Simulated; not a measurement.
**GaClF (quartet): PBE, r2SCAN, PBE0, B3LYP, r2SCANh over vertical spin and charge gaps and displaced geometries, cc-pVDZ**

How well do these functionals follow the top wave-function level for GaClF (quartet) over vertical spin and charge gaps and displaced geometries?

Computed with an electronic-structure code, Gaussian basis. Level: cc-pVDZ, all electrons in the functionals.

The runs, in order: PBE, r2SCAN, PBE0, B3LYP, r2SCANh, at charge 0, quartet; charge 0, doublet; charge 0, sextet; charge 1, triplet; charge 1, quintet; displaced geometry v1; displaced geometry v2 (not every functional at every point).

44 further runs of the same task are left out: 16 for a known fault of the program, 12 that didn't finish, 16 set aside as unsound or not needed. Runs told in other sessions of the task aren't counted.

### 1 The geometry

The geometry is a PBE0/def2-TZVP stationary point (not a proven minimum). No spin-orbit coupling is included. The filled d shell of Ga may be among the frozen orbitals whatever the setting's name suggests.

3 atoms, charge 0, spin multiplicity 4.

Atoms are counted from 1 here; the program's logs count them from 0.

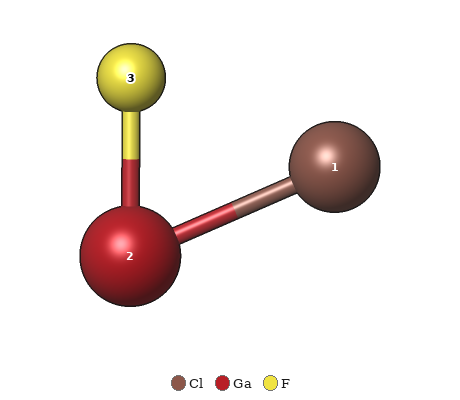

The geometry (chlorine brown, gallium red, fluorine yellow); atoms are numbered from 1 in the order of the file.

No dispersion term is added. B3LYP takes the VWN-RPA correlation.

The geometry shown and the zero of energy belong to the point charge 0, quartet. The yardstick, UCCSD(T), and other wave-function levels (R restricted, U unrestricted, valence and pair active spaces) come from earlier runs.

### 2 PBE, charge 0, quartet

The input, in.yaml:

```yaml
crystal:
  periodic: [false, false, false]
  atoms:
    - {symbol: Cl, position_ang: [0.000000, 0.223736, 1.567027]}
    - {symbol: Ga, position_ang: [0.000000, 0.282224, -0.779302]}
    - {symbol: F, position_ang: [0.000000, -1.453259, -0.064245]}
basis:
  gaussian: {orbitals: cc-pVDZ}
magnetization: {spin_polarized: true, initial_magnetization: 3}
hamiltonian: {xc: {name: PBE}}
output: {orbitals: {seedname: orbitals}}
```

Run with:

```console
$ dft run in.yaml --threads 1 --pin off --events-out ev --progress --plain --max-ram 2393MiB
```

Log (excerpt; [...] marks lines left out):

```text
Functional definition: PBE
  name "PBE"
  cite "Perdew, Burke & Ernzerhof, Phys. Rev. Lett. 77, 3865 (1996) doi:10.1103/PhysRevLett.77.3865"
  parent pbe
[...]
654 factors; integrals over basis functions are off by at most 4.5e-4 eV
[...]
mean field -67597.69666804 eV, -2484.1695331861 hartree, gradient 3.7e-5 eV, S^2 3.752584; 12 other end points of the search recorded, 0 dependent functions left out
reference -67597.69670228 eV, -2484.1695344443 hartree; 30, 27 occupied and 29, 32 virtual orbitals, 654 factors
Total energy: -67597.69670228 eV, -2484.1695344443 hartree
```

It took 13 s on 1 thread of Arm Neoverse V1, shared host.

From the report: ⟨S²⟩ of the determinant 3.753 (pure quartet: 3.75).

### 3 PBE, charge 0, doublet

in.yaml, as its differences from that of step 2:

```diff
@@ -8,3 +8,3 @@
   gaussian: {orbitals: cc-pVDZ}
-magnetization: {spin_polarized: true, initial_magnetization: 3}
+magnetization: {spin_polarized: true, initial_magnetization: 1}
 hamiltonian: {xc: {name: PBE}}
```

Launched as before.

Log (excerpt; [...] marks lines left out):

```text
Functional definition: PBE
  name "PBE"
  cite "Perdew, Burke & Ernzerhof, Phys. Rev. Lett. 77, 3865 (1996) doi:10.1103/PhysRevLett.77.3865"
  parent pbe
[...]
654 factors; integrals over basis functions are off by at most 4.5e-4 eV
[...]
mean field -67601.58856418 eV, -2484.3125577312 hartree, gradient 1.7e-5 eV, S^2 0.752169; 6 other end points of the search recorded, 0 dependent functions left out
reference -67601.58859391 eV, -2484.3125588236 hartree; 29, 28 occupied and 30, 31 virtual orbitals, 654 factors
Total energy: -67601.58859391 eV, -2484.3125588236 hartree
```

Run time: 10 s. Hardware: 1 thread of Arm Neoverse V1, shared host.

From the report: ⟨S²⟩ of the determinant 0.752 (pure doublet: 0.75).

From charge 0, quartet: -3.892 eV.

### 4 PBE, charge 0, sextet

in.yaml, as its differences from that of step 3:

```diff
@@ -8,3 +8,3 @@
   gaussian: {orbitals: cc-pVDZ}
-magnetization: {spin_polarized: true, initial_magnetization: 1}
+magnetization: {spin_polarized: true, initial_magnetization: 5}
 hamiltonian: {xc: {name: PBE}}
```

Same command.

Log (excerpt; [...] marks lines left out):

```text
Functional definition: PBE
  name "PBE"
  cite "Perdew, Burke & Ernzerhof, Phys. Rev. Lett. 77, 3865 (1996) doi:10.1103/PhysRevLett.77.3865"
  parent pbe
[...]
654 factors; integrals over basis functions are off by at most 4.5e-4 eV
[...]
mean field -67590.21979568 eV, -2483.8947631946 hartree, gradient 2.1e-6 eV, S^2 8.753401; 7 other end points of the search recorded, 0 dependent functions left out
reference -67590.21983010 eV, -2483.8947644596 hartree; 31, 26 occupied and 28, 33 virtual orbitals, 654 factors
Total energy: -67590.21983010 eV, -2483.8947644596 hartree
```

It took 12 s on 1 thread of Arm Neoverse V1, shared host.

From the report: ⟨S²⟩ of the determinant 8.753 (pure sextet: 8.75).

From charge 0, quartet: +7.477 eV.

### 5 PBE, charge 1, triplet

in.yaml, as its differences from that of step 4:

```diff
@@ -8,3 +8,4 @@
   gaussian: {orbitals: cc-pVDZ}
-magnetization: {spin_polarized: true, initial_magnetization: 5}
+total_charge: 1
+magnetization: {spin_polarized: true, initial_magnetization: 2}
 hamiltonian: {xc: {name: PBE}}
```

Same command.

Log (excerpt; [...] marks lines left out):

```text
Functional definition: PBE
  name "PBE"
  cite "Perdew, Burke & Ernzerhof, Phys. Rev. Lett. 77, 3865 (1996) doi:10.1103/PhysRevLett.77.3865"
  parent pbe
[...]
654 factors; integrals over basis functions are off by at most 4.5e-4 eV
[...]
mean field -67591.70136166 eV, -2483.9492097402 hartree, gradient 2.9e-5 eV, S^2 2.003064; 4 other end points of the search recorded, 0 dependent functions left out
reference -67591.70139413 eV, -2483.9492109335 hartree; 29, 27 occupied and 30, 32 virtual orbitals, 654 factors
Total energy: -67591.70139413 eV, -2483.9492109335 hartree
```

Wall time 7 s (1 thread of Arm Neoverse V1, shared host).

From the report: ⟨S²⟩ of the determinant 2.003 (pure triplet: 2.00).

From charge 0, quartet: +5.995 eV.

### 6 PBE, charge 1, quintet

in.yaml, as its differences from that of step 5:

```diff
@@ -9,3 +9,3 @@
 total_charge: 1
-magnetization: {spin_polarized: true, initial_magnetization: 2}
+magnetization: {spin_polarized: true, initial_magnetization: 4}
 hamiltonian: {xc: {name: PBE}}
```

Launched as before.

Log (excerpt; [...] marks lines left out):

```text
Functional definition: PBE
  name "PBE"
  cite "Perdew, Burke & Ernzerhof, Phys. Rev. Lett. 77, 3865 (1996) doi:10.1103/PhysRevLett.77.3865"
  parent pbe
[...]
654 factors; integrals over basis functions are off by at most 4.5e-4 eV
[...]
mean field -67585.44982078 eV, -2483.7194698503 hartree, gradient 3.0e-5 eV, S^2 6.003420; 9 other end points of the search recorded, 0 dependent functions left out
reference -67585.44985666 eV, -2483.7194711688 hartree; 30, 26 occupied and 29, 33 virtual orbitals, 654 factors
Total energy: -67585.44985666 eV, -2483.7194711688 hartree
```

Run time: 15 s. Hardware: 1 thread of Arm Neoverse V1, shared host.

From the report: ⟨S²⟩ of the determinant 6.003 (pure quintet: 6.00).

From charge 0, quartet: +12.247 eV.

### 7 PBE, displaced geometry v1

The input, in.yaml:

```yaml
crystal:
  periodic: [false, false, false]
  atoms:
    - {symbol: Cl, position_ang: [-0.006743, 0.226195, 1.581516]}
    - {symbol: Ga, position_ang: [-0.007576, 0.268541, -0.775966]}
    - {symbol: F, position_ang: [0.040388, -1.407632, -0.103523]}
basis:
  gaussian: {orbitals: cc-pVDZ}
magnetization: {spin_polarized: true, initial_magnetization: 3}
hamiltonian: {xc: {name: PBE}}
output: {orbitals: {seedname: orbitals}}
```

Same command.

Log (excerpt; [...] marks lines left out):

```text
Functional definition: PBE
  name "PBE"
  cite "Perdew, Burke & Ernzerhof, Phys. Rev. Lett. 77, 3865 (1996) doi:10.1103/PhysRevLett.77.3865"
  parent pbe
[...]
654 factors; integrals over basis functions are off by at most 4.6e-4 eV
[...]
mean field -67597.60473387 eV, -2484.1661546677 hartree, gradient 3.2e-5 eV, S^2 3.752567; 12 other end points of the search recorded, 0 dependent functions left out
reference -67597.60476829 eV, -2484.1661559327 hartree; 30, 27 occupied and 29, 32 virtual orbitals, 654 factors
Total energy: -67597.60476829 eV, -2484.1661559327 hartree
```

Wall time 13 s (1 thread of Arm Neoverse V1, shared host).

From the report: ⟨S²⟩ of the determinant 3.753 (pure quartet: 3.75).

From charge 0, quartet: +0.092 eV.

### 8 PBE, displaced geometry v2

The input, in.yaml:

```yaml
crystal:
  periodic: [false, false, false]
  atoms:
    - {symbol: Cl, position_ang: [0.106078, 0.222714, 1.559995]}
    - {symbol: Ga, position_ang: [-0.058796, 0.289575, -0.774740]}
    - {symbol: F, position_ang: [0.017824, -1.478331, -0.067863]}
basis:
  gaussian: {orbitals: cc-pVDZ}
magnetization: {spin_polarized: true, initial_magnetization: 3}
hamiltonian: {xc: {name: PBE}}
output: {orbitals: {seedname: orbitals}}
```

Launched as before.

Log (excerpt; [...] marks lines left out):

```text
Functional definition: PBE
  name "PBE"
  cite "Perdew, Burke & Ernzerhof, Phys. Rev. Lett. 77, 3865 (1996) doi:10.1103/PhysRevLett.77.3865"
  parent pbe
[...]
654 factors; integrals over basis functions are off by at most 4.4e-4 eV
[...]
mean field -67597.71621048 eV, -2484.1702513575 hartree, gradient 3.8e-5 eV, S^2 3.752600; 12 other end points of the search recorded, 0 dependent functions left out
reference -67597.71624467 eV, -2484.1702526140 hartree; 30, 27 occupied and 29, 32 virtual orbitals, 654 factors
Total energy: -67597.71624467 eV, -2484.1702526140 hartree
```

Run time: 13 s. Hardware: 1 thread of Arm Neoverse V1, shared host.

From the report: ⟨S²⟩ of the determinant 3.753 (pure quartet: 3.75).

From charge 0, quartet: -0.020 eV.

### 9 r2SCAN, charge 0, quartet

The input, in.yaml:

```yaml
crystal:
  periodic: [false, false, false]
  atoms:
    - {symbol: Cl, position_ang: [0.000000, 0.223736, 1.567027]}
    - {symbol: Ga, position_ang: [0.000000, 0.282224, -0.779302]}
    - {symbol: F, position_ang: [0.000000, -1.453259, -0.064245]}
basis:
  gaussian: {orbitals: cc-pVDZ}
magnetization: {spin_polarized: true, initial_magnetization: 3}
hamiltonian: {xc: {name: r2SCAN}}
```

Launched as before.

Log (excerpt; [...] marks lines left out):

```text
Functional definition: r2SCAN
  name "r2SCAN"
  cite "Furness, Kaplan, Ning, Perdew & Sun, J. Phys. Chem. Lett. 11, 8208 (2020) doi:10.1021/acs.jpclett.0c02405"
  cite "Furness, Kaplan, Ning, Perdew & Sun, J. Phys. Chem. Lett. 11, 9248 (2020) doi:10.1021/acs.jpclett.0c03077"
  parent r2scan
[...]
654 factors; integrals over basis functions are off by at most 4.5e-4 eV
[...]
mean field -67611.09796315 eV, -2484.6620216974 hartree, gradient 7.3e-5 eV, S^2 3.756006; 4 other end points of the search recorded, 0 dependent functions left out
reference -67611.09797616 eV, -2484.6620221758 hartree; 30, 27 occupied and 29, 32 virtual orbitals, 654 factors
Total energy: -67611.09797616 eV, -2484.6620221758 hartree
```

Wall time 16 s (1 thread of Arm Neoverse V1, shared host).

From the report: ⟨S²⟩ of the determinant 3.756 (pure quartet: 3.75).

### 10 r2SCAN, charge 0, doublet

in.yaml, as its differences from that of step 9:

```diff
@@ -8,3 +8,3 @@
   gaussian: {orbitals: cc-pVDZ}
-magnetization: {spin_polarized: true, initial_magnetization: 3}
+magnetization: {spin_polarized: true, initial_magnetization: 1}
 hamiltonian: {xc: {name: r2SCAN}}
```

Launched as before.

Log (excerpt; [...] marks lines left out):

```text
Functional definition: r2SCAN
  name "r2SCAN"
  cite "Furness, Kaplan, Ning, Perdew & Sun, J. Phys. Chem. Lett. 11, 8208 (2020) doi:10.1021/acs.jpclett.0c02405"
  cite "Furness, Kaplan, Ning, Perdew & Sun, J. Phys. Chem. Lett. 11, 9248 (2020) doi:10.1021/acs.jpclett.0c03077"
  parent r2scan
[...]
654 factors; integrals over basis functions are off by at most 4.5e-4 eV
[...]
mean field -67614.72571618 eV, -2484.7953391626 hartree, gradient 2.3e-5 eV, S^2 0.754950; 4 other end points of the search recorded, 0 dependent functions left out
reference -67614.72572710 eV, -2484.7953395639 hartree; 29, 28 occupied and 30, 31 virtual orbitals, 654 factors
Total energy: -67614.72572710 eV, -2484.7953395639 hartree
```

Run time: 27 s. Hardware: 1 thread of Arm Neoverse V1, shared host.

From the report: ⟨S²⟩ of the determinant 0.755 (pure doublet: 0.75).

From charge 0, quartet: -3.628 eV.

### 11 r2SCAN, charge 0, sextet

in.yaml, as its differences from that of step 10:

```diff
@@ -8,3 +8,3 @@
   gaussian: {orbitals: cc-pVDZ}
-magnetization: {spin_polarized: true, initial_magnetization: 1}
+magnetization: {spin_polarized: true, initial_magnetization: 5}
 hamiltonian: {xc: {name: r2SCAN}}
```

Same command.

Log (excerpt; [...] marks lines left out):

```text
Functional definition: r2SCAN
  name "r2SCAN"
  cite "Furness, Kaplan, Ning, Perdew & Sun, J. Phys. Chem. Lett. 11, 8208 (2020) doi:10.1021/acs.jpclett.0c02405"
  cite "Furness, Kaplan, Ning, Perdew & Sun, J. Phys. Chem. Lett. 11, 9248 (2020) doi:10.1021/acs.jpclett.0c03077"
  parent r2scan
[...]
654 factors; integrals over basis functions are off by at most 4.5e-4 eV
[...]
mean field -67603.61022625 eV, -2484.3868524419 hartree, gradient 1.0e-5 eV, S^2 8.758504; 8 other end points of the search recorded, 0 dependent functions left out
reference -67603.61023945 eV, -2484.3868529268 hartree; 31, 26 occupied and 28, 33 virtual orbitals, 654 factors
Total energy: -67603.61023945 eV, -2484.3868529268 hartree
```

It took 25 s on 1 thread of Arm Neoverse V1, shared host.

From the report: ⟨S²⟩ of the determinant 8.759 (pure sextet: 8.75).

From charge 0, quartet: +7.488 eV.

### 12 r2SCAN, charge 1, triplet

in.yaml, as its differences from that of step 11:

```diff
@@ -8,3 +8,5 @@
   gaussian: {orbitals: cc-pVDZ}
-magnetization: {spin_polarized: true, initial_magnetization: 5}
+total_charge: 1
+magnetization: {spin_polarized: true, initial_magnetization: 2}
 hamiltonian: {xc: {name: r2SCAN}}
+output: {forces: true}
```

Same command.

Log:

```text
Functional definition: r2SCAN
  name "r2SCAN"
  cite "Furness, Kaplan, Ning, Perdew & Sun, J. Phys. Chem. Lett. 11, 8208 (2020) doi:10.1021/acs.jpclett.0c02405"
  cite "Furness, Kaplan, Ning, Perdew & Sun, J. Phys. Chem. Lett. 11, 9248 (2020) doi:10.1021/acs.jpclett.0c03077"
  parent r2scan
  parameter k0 = 0.174
  parameter k1 = 0.065
  parameter a1 = 4.9479
  exchange = r2scan_x(k0 = k0, k1 = k1, a1 = a1)
  correlation = r2scan_c
654 factors; integrals over basis functions are off by at most 4.5e-4 eV
mean field evaluation 1: about -67592.1171 eV, gradient 5.7e1 eV
mean field evaluation 2: about -67332.7863 eV, gradient 1.5e2 eV
mean field evaluation 4: about -67597.7298 eV, gradient 3.4e1 eV
mean field evaluation 8: about -67604.8291 eV, gradient 3.5e-1 eV
mean field evaluation 16: about -67604.8276 eV, gradient 5.7e-4 eV
mean field evaluation 32: about -67603.7361 eV, gradient 1.2e-4 eV
mean field -67604.82757333 eV, -2484.4315891219 hartree, gradient 3.7e-5 eV, S^2 2.007207; 5 other end points of the search recorded, 0 dependent functions left out
the calculation of the forces begins
reference -67604.82758520 eV, -2484.4315895580 hartree; 29, 27 occupied and 30, 32 virtual orbitals, 654 factors
Total energy: -67604.82758520 eV, -2484.4315895580 hartree
Atom 0 at     0.000000     0.223736     1.567027 Å, force    -0.000000     0.396818    -0.158116 eV/Å
Atom 1 at     0.000000     0.282224    -0.779302 Å, force    -0.000000    -0.721059     0.822867 eV/Å
Atom 2 at     0.000000    -1.453259    -0.064245 Å, force     0.000000     0.324241    -0.664751 eV/Å
Dipole moment:    -0.000000     0.555095    -0.474110 e Å
```

It took 16 s on 1 thread of Arm Neoverse V1, shared host.

From the report: ⟨S²⟩ of the determinant 2.007 (pure triplet: 2.00).

From charge 0, quartet: +6.270 eV.

[end of part 1 of 3]
